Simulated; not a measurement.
# How much light does one layer of ZnH₂O₂ absorb?

A sheet of ZnH₂O₂, a = 3.238 Å in the plane. Its cell was built from a single layer of CdH₂O₂, with all Cd replaced by Zn. The run used PBE, for independent particles, on a mesh of 15 × 15 × 1 k-points, with Gaussian lines of 0.08 eV full width, widened afterwards by a Gaussian of 0.20 eV. The curve is for a free sheet in a vacuum, with light falling on it at a right angle.

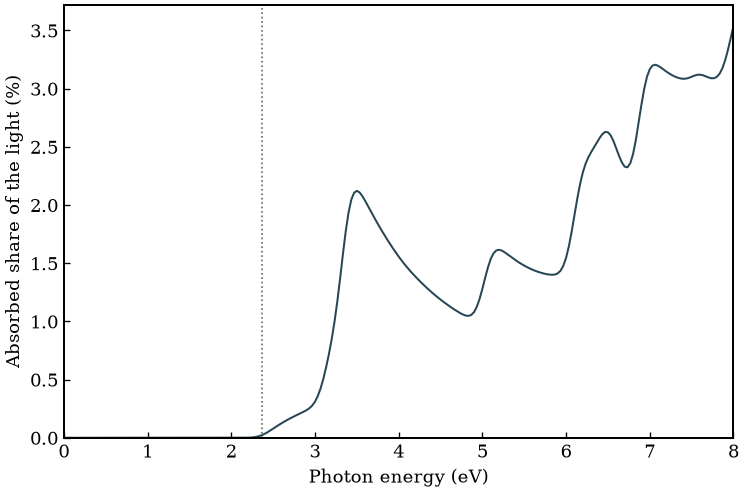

The dotted line marks the smallest vertical gap on the mesh, 2.37 eV. In the range drawn absorption is largest at the end of the plot, with 3.5 %. The first maximum lies at 3.5 eV with 2.1 %. At 3 eV it absorbs 0.3 %.

The attraction between electron and hole, which binds excitons especially strongly in sheets, is left out. Local fields are left out too. PBE as a rule gives too small a gap, which the missing attraction, strong in sheets, offsets in part. Whether the sheet is stable in this form isn't tested.

Values given without a source come from calculations.

Cost of the run (SCF and optical response, PBE, ZnH2O2, 5 atoms, k-mesh 9×9×1, cutoff 420 eV, dense mesh 15×15×1): 6.2 s of wall time on 4 threads of AMD EPYC 9R45 (Zen 5), shared host.
